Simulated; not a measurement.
# Counting the atoms in a cell of H₂

H₂ in the orthorhombic space group Cmce, a = 5.132 Å, b = 4.608 Å and c = 4.611 Å. Cell and atoms were relaxed with PBEsol.

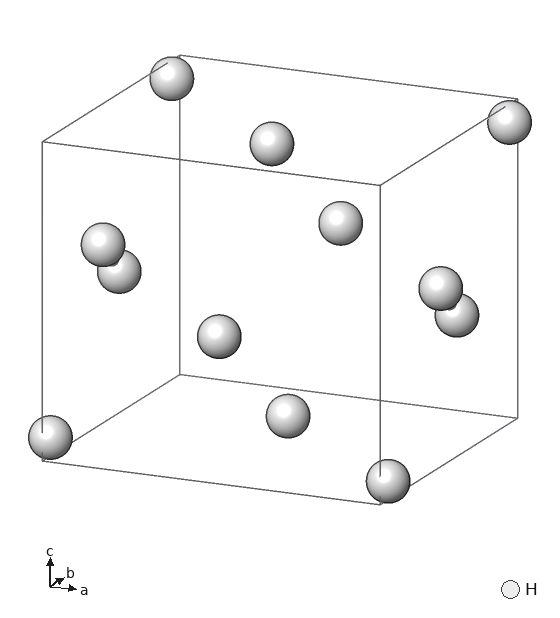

The picture shows more atoms than one cell owns: a corner is shared by eight cells, an edge by four and a face by two. That gives:

| element | place | drawn | share of each | atoms |
| --- | --- | --- | --- | --- |
| H | on a face | 8 | 1/2 | 4 |
| H | inside | 4 | 1 | 4 |

So the cell holds 8 H.

Its volume is 109.05 Å³ and the atoms in it weigh 8.06 u, so the density is 8.06 × 1.6605 / 109.05 = 0.12 g/cm³.

Whether H₂ takes this structure at room conditions isn't tested here.

The run (cell relaxation, PBEsol, H, 4 atoms, k-mesh 6×6×6, cutoff 420 eV) took 9.1 s on 4 threads of Arm Neoverse V1, shared host.
